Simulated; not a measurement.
## Run report: Si₁₂AsO₂₄, geometry relaxation (part 1 of 5)

The run: geometry relaxation of Si₁₂AsO₂₄ (defect cell, 37 atoms in the cell). Method and program: DFT LDA, scalar-relativistic, plane waves, PAW, PAW set soft_1, spin-polarised.

The structure derives from an entry of the Crystallography Open Database. It belongs to a series of runs on one base structure; here: end point B relaxed.

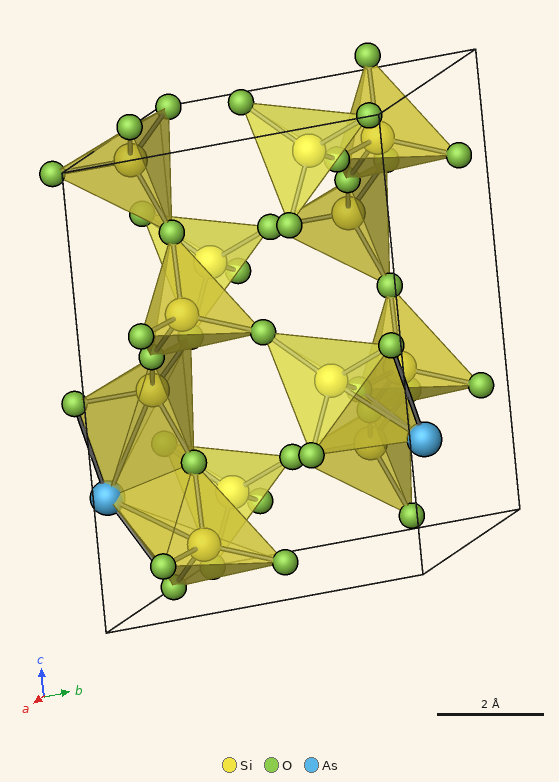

*The input geometry (polyhedral view of the cell of the calculation, seen slightly off an axis; polyhedra are completed across the faces of the cell). An atom can appear more than once, as a periodic image.*

## The input
```yaml
crystal:
  lattice:
    - [-2.505, 4.338787, 5.47]
    - [5.01, 0.0, 5.47]
    - [5.01, 8.677575, 0.0]
  atoms:
    - { symbol: Si, position: [0.75000001, 0.24999999, 0.12500001] }
    - { symbol: Si, position: [0.16666666, 0.16666667, 0.16666666] }
    - { symbol: Si, position: [0.58333332, 0.08333335, 0.95833331] }
    - { symbol: O, position: [0.97718335, 0.18948332, 0.11755835] }
    - { symbol: O, position: [0.35615, 0.14385, 0.03422501] }
    - { symbol: O, position: [0.12896667, 0.70436667, 0.04166667] }
    - { symbol: O, position: [0.18948333, 0.97718334, 0.29910833] }
    - { symbol: O, position: [0.14385, 0.35615, 0.21577499] }
    - { symbol: O, position: [0.70436668, 0.12896666, 0.04166668] }
    - { symbol: Si, position: [0.75, 0.25, 0.62499999] }
    - { symbol: Si, position: [0.16666665, 0.16666668, 0.66666664] }
    - { symbol: Si, position: [0.58333333, 0.08333334, 0.45833333] }
    - { symbol: O, position: [0.97718333, 0.18948333, 0.61755833] }
    - { symbol: O, position: [0.35614999, 0.14385001, 0.53422499] }
    - { symbol: O, position: [0.12896665, 0.70436668, 0.54166665] }
    - { symbol: O, position: [0.18948332, 0.97718335, 0.79910831] }
    - { symbol: O, position: [0.14384998, 0.35615002, 0.71577498] }
    - { symbol: O, position: [0.70436666, 0.12896667, 0.54166666] }
    - { symbol: Si, position: [0.24999999, 0.75000001, 0.37499999] }
    - { symbol: Si, position: [0.66666667, 0.66666667, 0.41666667] }
    - { symbol: Si, position: [0.08333333, 0.58333334, 0.20833333] }
    - { symbol: O, position: [0.47718333, 0.68948334, 0.36755833] }
    - { symbol: O, position: [0.85615001, 0.64384999, 0.28422501] }
    - { symbol: O, position: [0.62896667, 0.20436666, 0.29166667] }
    - { symbol: O, position: [0.68948333, 0.47718334, 0.54910833] }
    - { symbol: O, position: [0.64385, 0.85615, 0.465775] }
    - { symbol: O, position: [0.20436666, 0.62896667, 0.29166666] }
    - { symbol: Si, position: [0.24999998, 0.75000002, 0.87499997] }
    - { symbol: Si, position: [0.66666665, 0.66666668, 0.91666665] }
    - { symbol: Si, position: [0.08333332, 0.58333335, 0.70833331] }
    - { symbol: O, position: [0.47718332, 0.68948335, 0.86755831] }
    - { symbol: O, position: [0.85614999, 0.64385001, 0.78422499] }
    - { symbol: O, position: [0.62896666, 0.20436668, 0.79166665] }
    - { symbol: O, position: [0.68948334, 0.47718332, 0.04910835] }
    - { symbol: O, position: [0.64384998, 0.85615002, 0.96577498] }
    - { symbol: O, position: [0.20436665, 0.62896668, 0.79166664] }
    - { symbol: As, position: [0.61945617, 0.92297093, 0.24964295], spin: 1.0 }
magnetization:
  spin_polarized: true
basis:
  ecutwfc: 420.0
kpoints:
  mp_grid: { grid: [2, 2, 1] }
hamiltonian:
  xc: lda
  pseudopotentials: { kind: paw, paw: { folder: soft_1 } }
scf:
  occupations: { method: gaussian, width: 0.05 }
  lower_state_search: "off"
relax:
  f_tol: 0.03
  max_steps: 60
  adjacent_minimum: "off"
```

Machine: 4 threads of Arm Neoverse V2, 24 GiB of memory available, shared host.

Run as:
```bash
dft run input.yaml --threads 4 --pin off --max-ram 10240MiB --backend cpu --events-out ev --progress --plain --runs-dir out
```

## Log
```
Warning: [file] the record states the generating functional pbe (its physics header spells it `PBE`), which answers neither for hamiltonian.xc's functional nor for the lda family's — results may be inconsistent (PPs are generated against a specific XC)
Warning: [file] the record states the generating functional pbe (its physics header spells it `PBE`), which answers neither for hamiltonian.xc's functional nor for the lda family's — results may be inconsistent (PPs are generated against a specific XC)
Warning: [file] the record states the generating functional pbe (its physics header spells it `PBE`), which answers neither for hamiltonian.xc's functional nor for the lda family's — results may be inconsistent (PPs are generated against a specific XC)
Engine: dft, aarch64-unknown-linux-gnu
Pseudopotentials: kind: paw
Pseudopotential: Si, paw, valence charge 4, recommended cutoff 420 eV (normal), [file]
Pseudopotential: O, paw, valence charge 6, recommended cutoff 420 eV (normal), [file]
Pseudopotential: As, paw, valence charge 15, recommended cutoff 420 eV (normal), [file]
Functional definition: SPW92
  exchange = slater_x
  correlation = pw_c
Crystal: 37 atoms, lattice volume = 475.613 Å³
Basis set: ecut = 420 eV, 9303 PW (Γ)
Bands: 141, of which v1, the nominal top of the filled ones, is band 104 counted from 1 (103 counted from 0)
Symmetry: 1 space group operations
Space group: P1 (ITA 1), of the structure as read, at distance tolerance 7.8e-5 Å
Magnetic group: BNS 1.1 (UNI 1), of the structure as read, at distance tolerance 7.8e-5 Å
k-points: 4
Non-local potential: Si, projectors of the file, l = 0: 2, l = 1: 2, l = 2: 1
Non-local potential: O, projectors of the file, l = 0: 2, l = 1: 2, l = 2: 1
Non-local potential: As, projectors of the file, l = 0: 2, l = 1: 2, l = 2: 3, l = 3: 1
PAW form: soft (Blöchl's): semilocal exchange-correlation on the pseudo side does not see the compensation charge
PAW frozen core: Si, regenerated for the run's functional, and the local potential with it (the file was generated under x = pbe(κ = 0.804, μ = 0.2195149727645171), c = pbe(β = 0.06672455060314922))
PAW frozen core: O, regenerated for the run's functional, and the local potential with it (the file was generated under x = pbe(κ = 0.804, μ = 0.2195149727645171), c = pbe(β = 0.06672455060314922))
PAW frozen core: As, regenerated for the run's functional, and the local potential with it (the file was generated under x = pbe(κ = 0.804, μ = 0.2195149727645171), c = pbe(β = 0.06672455060314922))
PAW one-centre angular grid: Si, 110 points (default); XC on 64 Gauss nodes
PAW one-centre angular grid: O, 110 points (default); XC on 64 Gauss nodes
PAW one-centre angular grid: As, 590 points (default); XC on 64 Gauss nodes
Initial density: superposition of atomic densities (chi_scale 0.1, normalization cell, long waves kept (reshape's long-wave potential 0.56 eV rms))
Starting moments: Σ|m| = 1 μB on 1 of 37 sites
Initial wavefunctions: pseudopotential atomic-orbital guess
Functional: x = slater, c = lda
SCF iter   1: F=—  HF=-25458.488817 eV  |F-HF|=—  |Δ(HF+E_count)|=         —  Δρ=6.66e-2 (↑6.38e-2 ↓6.66e-2)  dr2=7.28e1  dr2_m=1.79e0  M=0.998 μB ∫|m|=1.010 μB  β_m=0.30  ethr=3.10e-3  ⟨swp⟩=7.0  Hψ=5858  notcnv=0  defer=69
preconditioner: auto → Resta (q_TF=auto, 2.375 Å⁻¹)  ε∞=2.8  [insulator: Δε(μ)=0.207 eV  Ē_g=17.834 eV  σ=0.050 eV  W_gap=1.00  n_scr=104 (ndim 8)  ℏωp=23.8 eV  f_vac=0.023  D(μ)=0.19/eV (n_scr^D=0)  ε∞_Penn≈2.8]
spin=Collinear: Resta preconditioning applied to the charge; magnetization (m = ρ↑ − ρ↓) channel mixes plain (no charge-response kernel on spin).
SCF iter   2: F=—  HF=-25441.183521 eV  |F-HF|=—  |Δ(HF+E_count)|=    1.73e1  Δρ=3.46e-2 (↑3.13e-2 ↓3.46e-2)  dr2=2.00e1  dr2_m=8.78e-1  M=1.000 μB ∫|m|=1.017 μB  β_m=0.30  ethr=3.10e-3  ⟨swp⟩=3.0  Hψ=2184  notcnv=0  defer=258
SCF iter   3: F=—  HF=-25435.502818 eV  |F-HF|=—  |Δ(HF+E_count)|=    5.68e0  Δρ=1.88e-2 (↑1.63e-2 ↓1.88e-2)  dr2=2.46e0  dr2_m=4.31e-1  M=1.000 μB ∫|m|=1.021 μB  β_m=0.30  ethr=3.10e-3  ⟨swp⟩=3.0  Hψ=2087  notcnv=0  defer=258
SCF iter   4: F=—  HF=-25434.777128 eV  |F-HF|=—  |Δ(HF+E_count)|=   7.26e-1  Δρ=7.93e-3 (↑7.25e-3 ↓7.93e-3)  dr2=1.84e-1  dr2_m=2.13e-1  M=1.000 μB ∫|m|=1.026 μB  β_m=0.30  ethr=1.19e-3  ⟨swp⟩=3.2  Hψ=2225  notcnv=0  defer=255
SCF iter   5: F=—  HF=-25434.775641 eV  |F-HF|=—  |Δ(HF+E_count)|=   1.49e-3  Δρ=5.22e-3 (↑5.20e-3 ↓5.22e-3)  dr2=6.61e-2  dr2_m=1.06e-1  M=1.000 μB ∫|m|=1.031 μB  β_m=0.30  ethr=8.89e-5  ⟨swp⟩=2.8  Hψ=1373  notcnv=0  defer=250
SCF iter   6: F=—  HF=-25434.781422 eV  |F-HF|=—  |Δ(HF+E_count)|=   5.78e-3  Δρ=3.68e-3 (↑3.68e-3 ↓3.37e-3)  dr2=5.71e-3  dr2_m=5.29e-2  M=1.000 μB ∫|m|=1.038 μB  β_m=1.00  ethr=3.19e-5  ⟨swp⟩=2.1  Hψ=1524  notcnv=0  defer=250
SCF iter   7: F=—  HF=-25434.777073 eV  |F-HF|=—  |Δ(HF+E_count)|=   4.35e-3  Δρ=4.72e-4 (↑4.72e-4 ↓4.07e-4)  dr2=1.97e-3  dr2_m=1.51e-4  M=1.000 μB ∫|m|=1.053 μB  β_m=0.30  ethr=2.76e-6  ⟨swp⟩=2.9  Hψ=1932  notcnv=0  defer=250
SCF iter   8: F=—  HF=-25434.784964 eV  |F-HF|=—  |Δ(HF+E_count)|=   7.89e-3  Δρ=1.92e-4 (↑1.92e-4 ↓1.87e-4)  dr2=3.98e-4  dr2_m=9.19e-5  M=1.000 μB ∫|m|=1.055 μB  β_m=1.00  ethr=9.54e-7  ⟨swp⟩=2.0  Hψ=1735  notcnv=0  defer=250
SCF iter   9: F=—  HF=-25434.788559 eV  |F-HF|=—  |Δ(HF+E_count)|=   3.60e-3  Δρ=9.45e-5 (↑7.70e-5 ↓9.45e-5)  dr2=4.16e-5  dr2_m=2.00e-5  M=1.000 μB ∫|m|=1.061 μB  β_m=1.00  ethr=1.92e-7  ⟨swp⟩=2.4  Hψ=1723  notcnv=0  defer=250
SCF iter  10: F=—  HF=-25434.790467 eV  |F-HF|=—  |Δ(HF+E_count)|=   1.91e-3  Δρ=5.32e-5 (↑4.47e-5 ↓5.32e-5)  dr2=1.22e-5  dr2_m=6.76e-6  M=1.000 μB ∫|m|=1.064 μB  β_m=1.00  ethr=1.09e-8  ⟨swp⟩=5.0  Hψ=4194  notcnv=0
SCF iter  11: F=—  HF=-25434.791408 eV  |F-HF|=—  |Δ(HF+E_count)|=   9.41e-4  Δρ=2.69e-5 (↑2.69e-5 ↓2.27e-5)  dr2=1.48e-6  dr2_m=2.25e-6  M=1.000 μB ∫|m|=1.066 μB  β_m=1.00  ethr=5.90e-9  ⟨swp⟩=5.0  Hψ=3516  notcnv=0
SCF iter  12: F=—  HF=-25434.791872 eV  |F-HF|=—  |Δ(HF+E_count)|=   4.64e-4  Δρ=1.49e-5 (↑1.49e-5 ↓1.39e-5)  dr2=5.87e-7  dr2_m=7.58e-7  M=1.000 μB ∫|m|=1.067 μB  β_m=1.00  ethr=7.13e-10  ⟨swp⟩=4.9  Hψ=3419  notcnv=0
SCF iter  13: F=—  HF=-25434.792103 eV  |F-HF|=—  |Δ(HF+E_count)|=   2.30e-4  Δρ=8.34e-6 (↑7.70e-6 ↓8.34e-6)  dr2=1.05e-7  dr2_m=2.56e-7  M=1.000 μB ∫|m|=1.067 μB  β_m=0.30  ethr=2.83e-10  ⟨swp⟩=4.2  Hψ=3405  notcnv=0
Mixer restart at iter 13: flushing history
spin-set hold released at iteration 13 (site moments contracting): the magnetisation degrees of freedom join the quasi-Newton model from the next iteration; the mixer history was flushed
SCF iter  14: F=—  HF=-25434.792216 eV  |F-HF|=—  |Δ(HF+E_count)|=   1.14e-4  Δρ=7.55e-6 (↑7.55e-6 ↓7.54e-6)  dr2=4.64e-8  dr2_m=2.37e-7  M=1.000 μB ∫|m|=1.068 μB  β_m=0.65  ethr=5.07e-11  ⟨swp⟩=4.0  Hψ=2892  notcnv=0
SCF iter  15: F=—  HF=-25434.792330 eV  |F-HF|=—  |Δ(HF+E_count)|=   1.14e-4  Δρ=4.22e-6 (↑3.51e-6 ↓4.22e-6)  dr2=2.04e-8  dr2_m=6.02e-8  M=1.000 μB ∫|m|=1.068 μB  β_m=0.82  ethr=2.24e-11  ⟨swp⟩=4.9  Hψ=3415  notcnv=0
SCF iter  16: F=-25434.792330 eV  HF=-25434.792330 eV  |F-HF|=1.21e-8  |Δ(HF+E_count)|=   6.16e-8  Δρ=2.64e-6 (↑2.64e-6 ↓1.55e-6)  dr2=2.75e-8  dr2_m=1.33e-8  M=1.000 μB ∫|m|=1.068 μB  ethr=9.84e-12  ⟨swp⟩=1.0  Hψ=3379  notcnv=0
SCF 1 converged in 16 iterations: F = -25434.792330 eV  dr2 = 2.75e-8
  greatest PAW one-centre occupation: 1.000 electrons in one spin orbital (limit 2), on the As atom at site 36 (counted from 0), in its partial waves of l = 2
relax step   1: F+E_penalty+E_count = -25434.79233022 eV  Δ(F+E_penalty+E_count) = +0.000e0 eV  max|allowed force component| = 1.045e1 eV/Å  Δτ_max = 0.0000 Å  (16 SCF iters, dr2 threshold 2.25e-5 eV, accepted)
Initial density: handed on by an earlier stage of this run
Starting moments: Σ|m| = 1 μB on 1 of 37 sites; this step starts from the density that it was given
Initial wavefunctions: those handed on with the density
iter 1 solved again at ethr=2.10e-4 eV; its pass at ethr=3.10e-3 eV (dr2=4.34e-1 eV) is discarded
[...]
preconditioner: auto → Resta (q_TF=auto, 2.375 Å⁻¹)  ε∞=3.0  [insulator: Δε(μ)=0.557 eV  Ē_g=16.710 eV  σ=0.050 eV  W_gap=1.00  n_scr=104 (ndim 8)  ℏωp=23.9 eV  f_vac=0.165  D(μ)=0.00/eV (n_scr^D=0)  ε∞_Penn≈3.0]
spin=Collinear: Resta preconditioning applied to the charge; magnetization (m = ρ↑ − ρ↓) channel mixes plain (no charge-response kernel on spin).
relax step   2: F+E_penalty+E_count = -25437.17440622 eV  Δ(F+E_penalty+E_count) = -2.382e0 eV  max|allowed force component| = 4.981e0 eV/Å  Δτ_max = 0.1949 Å  (7 SCF iters, dr2 threshold 1.00e-4 eV, accepted)
preconditioner: auto → Resta (q_TF=auto, 2.375 Å⁻¹)  ε∞=3.1  [insulator: Δε(μ)=0.395 eV  Ē_g=16.656 eV  σ=0.050 eV  W_gap=1.00  n_scr=104 (ndim 8)  ℏωp=23.9 eV  f_vac=0.161  D(μ)=0.00/eV (n_scr^D=0)  ε∞_Penn≈3.1]
spin=Collinear: Resta preconditioning applied to the charge; magnetization (m = ρ↑ − ρ↓) channel mixes plain (no charge-response kernel on spin).
relax step   3: F+E_penalty+E_count = -25438.59633302 eV  Δ(F+E_penalty+E_count) = -1.422e0 eV  max|allowed force component| = 1.985e0 eV/Å  Δτ_max = 0.1957 Å  (7 SCF iters, dr2 threshold 1.00e-4 eV, accepted)
preconditioner: auto → Resta (q_TF=auto, 2.375 Å⁻¹)  ε∞=3.1  [insulator: Δε(μ)=0.538 eV  Ē_g=16.553 eV  σ=0.050 eV  W_gap=1.00  n_scr=104 (ndim 8)  ℏωp=23.9 eV  f_vac=0.149  D(μ)=0.00/eV (n_scr^D=0)  ε∞_Penn≈3.1]
spin=Collinear: Resta preconditioning applied to the charge; magnetization (m = ρ↑ − ρ↓) channel mixes plain (no charge-response kernel on spin).
relax step   4: F+E_penalty+E_count = -25439.66432614 eV  Δ(F+E_penalty+E_count) = -1.068e0 eV  max|allowed force component| = 1.198e0 eV/Å  Δτ_max = 0.2000 Å  (6 SCF iters, dr2 threshold 1.00e-4 eV, accepted)
preconditioner: auto → Resta (q_TF=auto, 2.375 Å⁻¹)  ε∞=3.1  [insulator: Δε(μ)=0.750 eV  Ē_g=16.383 eV  σ=0.050 eV  W_gap=1.00  n_scr=104 (ndim 8)  ℏωp=23.9 eV  f_vac=0.136  D(μ)=0.00/eV (n_scr^D=0)  ε∞_Penn≈3.1]
spin=Collinear: Resta preconditioning applied to the charge; magnetization (m = ρ↑ − ρ↓) channel mixes plain (no charge-response kernel on spin).
relax step   5: F+E_penalty+E_count = -25440.04687542 eV  Δ(F+E_penalty+E_count) = -3.825e-1 eV  max|allowed force component| = 1.191e0 eV/Å  Δτ_max = 0.1834 Å  (6 SCF iters, dr2 threshold 1.00e-4 eV, accepted)
preconditioner: auto → Resta (q_TF=auto, 2.375 Å⁻¹)  ε∞=3.1  [insulator: Δε(μ)=0.748 eV  Ē_g=16.327 eV  σ=0.050 eV  W_gap=1.00  n_scr=104 (ndim 8)  ℏωp=23.9 eV  f_vac=0.130  D(μ)=0.00/eV (n_scr^D=0)  ε∞_Penn≈3.1]
spin=Collinear: Resta preconditioning applied to the charge; magnetization (m = ρ↑ − ρ↓) channel mixes plain (no charge-response kernel on spin).
relax step   6: F+E_penalty+E_count = -25440.43029371 eV  Δ(F+E_penalty+E_count) = -3.834e-1 eV  max|allowed force component| = 3.522e-1 eV/Å  Δτ_max = 0.2000 Å  (7 SCF iters, dr2 threshold 1.00e-4 eV, accepted)
preconditioner: auto → Resta (q_TF=auto, 2.375 Å⁻¹)  ε∞=3.2  [insulator: Δε(μ)=0.731 eV  Ē_g=16.298 eV  σ=0.050 eV  W_gap=1.00  n_scr=104 (ndim 8)  ℏωp=23.9 eV  f_vac=0.126  D(μ)=0.00/eV (n_scr^D=0)  ε∞_Penn≈3.2]
spin=Collinear: Resta preconditioning applied to the charge; magnetization (m = ρ↑ − ρ↓) channel mixes plain (no charge-response kernel on spin).
relax step   7: F+E_penalty+E_count = -25440.65763626 eV  Δ(F+E_penalty+E_count) = -2.273e-1 eV  max|allowed force component| = 2.649e-1 eV/Å  Δτ_max = 0.2000 Å  (8 SCF iters, dr2 threshold 1.09e-5 eV, accepted)
preconditioner: auto → Resta (q_TF=auto, 2.375 Å⁻¹)  ε∞=3.2  [insulator: Δε(μ)=0.680 eV  Ē_g=16.265 eV  σ=0.050 eV  W_gap=1.00  n_scr=104 (ndim 8)  ℏωp=23.9 eV  f_vac=0.123  D(μ)=0.00/eV (n_scr^D=0)  ε∞_Penn≈3.2]
spin=Collinear: Resta preconditioning applied to the charge; magnetization (m = ρ↑ − ρ↓) channel mixes plain (no charge-response kernel on spin).
relax step   8: F+E_penalty+E_count = -25440.75534727 eV  Δ(F+E_penalty+E_count) = -9.771e-2 eV  max|allowed force component| = 4.135e-1 eV/Å  Δτ_max = 0.2000 Å  (8 SCF iters, dr2 threshold 6.14e-6 eV, accepted)
preconditioner: auto → Resta (q_TF=auto, 2.375 Å⁻¹)  ε∞=3.2  [insulator: Δε(μ)=0.802 eV  Ē_g=16.258 eV  σ=0.050 eV  W_gap=1.00  n_scr=104 (ndim 8)  ℏωp=23.9 eV  f_vac=0.123  D(μ)=0.00/eV (n_scr^D=0)  ε∞_Penn≈3.2]
spin=Collinear: Resta preconditioning applied to the charge; magnetization (m = ρ↑ − ρ↓) channel mixes plain (no charge-response kernel on spin).
relax step   9: F+E_penalty+E_count = -25440.79976030 eV  Δ(F+E_penalty+E_count) = -4.441e-2 eV  max|allowed force component| = 6.552e-1 eV/Å  Δτ_max = 0.2000 Å  (6 SCF iters, dr2 threshold 9.68e-5 eV, accepted)
preconditioner: auto → Resta (q_TF=auto, 2.375 Å⁻¹)  ε∞=3.2  [insulator: Δε(μ)=0.634 eV  Ē_g=16.232 eV  σ=0.050 eV  W_gap=1.00  n_scr=104 (ndim 8)  ℏωp=23.9 eV  f_vac=0.119  D(μ)=0.00/eV (n_scr^D=0)  ε∞_Penn≈3.2]
spin=Collinear: Resta preconditioning applied to the charge; magnetization (m = ρ↑ − ρ↓) channel mixes plain (no charge-response kernel on spin).
relax step  10: F+E_penalty+E_count = -25440.83528991 eV  Δ(F+E_penalty+E_count) = -3.553e-2 eV  max|allowed force component| = 2.741e-1 eV/Å  Δτ_max = 0.2000 Å  (7 SCF iters, dr2 threshold 1.00e-4 eV, accepted)
preconditioner: auto → Resta (q_TF=auto, 2.375 Å⁻¹)  ε∞=3.2  [insulator: Δε(μ)=0.761 eV  Ē_g=16.240 eV  σ=0.050 eV  W_gap=1.00  n_scr=104 (ndim 8)  ℏωp=23.9 eV  f_vac=0.121  D(μ)=0.00/eV (n_scr^D=0)  ε∞_Penn≈3.2]
spin=Collinear: Resta preconditioning applied to the charge; magnetization (m = ρ↑ − ρ↓) channel mixes plain (no charge-response kernel on spin).
relax step  11: F+E_penalty+E_count = -25440.85821865 eV  Δ(F+E_penalty+E_count) = -2.293e-2 eV  max|allowed force component| = 3.856e-1 eV/Å  Δτ_max = 0.2000 Å  (8 SCF iters, dr2 threshold 1.32e-5 eV, accepted)
preconditioner: auto → Resta (q_TF=auto, 2.375 Å⁻¹)  ε∞=3.1  [insulator: Δε(μ)=0.760 eV  Ē_g=16.309 eV  σ=0.050 eV  W_gap=1.00  n_scr=104 (ndim 8)  ℏωp=23.9 eV  f_vac=0.124  D(μ)=0.00/eV (n_scr^D=0)  ε∞_Penn≈3.1]
spin=Collinear: Resta preconditioning applied to the charge; magnetization (m = ρ↑ − ρ↓) channel mixes plain (no charge-response kernel on spin).
relax step  12: F+E_penalty+E_count = -25440.82719806 eV  Δ(F+E_penalty+E_count) = +3.102e-2 eV  max|allowed force component| = 2.231e-1 eV/Å  Δτ_max = 0.1428 Å  (7 SCF iters, dr2 threshold 2.60e-5 eV, rejected (line search))
preconditioner: auto → Resta (q_TF=auto, 2.375 Å⁻¹)  ε∞=3.2  [insulator: Δε(μ)=0.744 eV  Ē_g=16.229 eV  σ=0.050 eV  W_gap=1.00  n_scr=104 (ndim 8)  ℏωp=23.9 eV  f_vac=0.121  D(μ)=0.00/eV (n_scr^D=0)  ε∞_Penn≈3.2]
spin=Collinear: Resta preconditioning applied to the charge; magnetization (m = ρ↑ − ρ↓) channel mixes plain (no charge-response kernel on spin).
relax step  13: F+E_penalty+E_count = -25440.90703036 eV  Δ(F+E_penalty+E_count) = -4.881e-2 eV  max|allowed force component| = 1.439e-1 eV/Å  Δτ_max = 0.0714 Å  (10 SCF iters, accepted)
preconditioner: auto → Resta (q_TF=auto, 2.375 Å⁻¹)  ε∞=3.2  [insulator: Δε(μ)=0.814 eV  Ē_g=16.223 eV  σ=0.050 eV  W_gap=1.00  n_scr=104 (ndim 8)  ℏωp=23.9 eV  f_vac=0.119  D(μ)=0.00/eV (n_scr^D=0)  ε∞_Penn≈3.2]
spin=Collinear: Resta preconditioning applied to the charge; magnetization (m = ρ↑ − ρ↓) channel mixes plain (no charge-response kernel on spin).
```

Timing: the LDA relaxation behind this (37 atoms in its input) took 3.8 min of wall time on 4 threads of Arm Neoverse V2. The machine was shared, so the time is rough. The program was a development build.
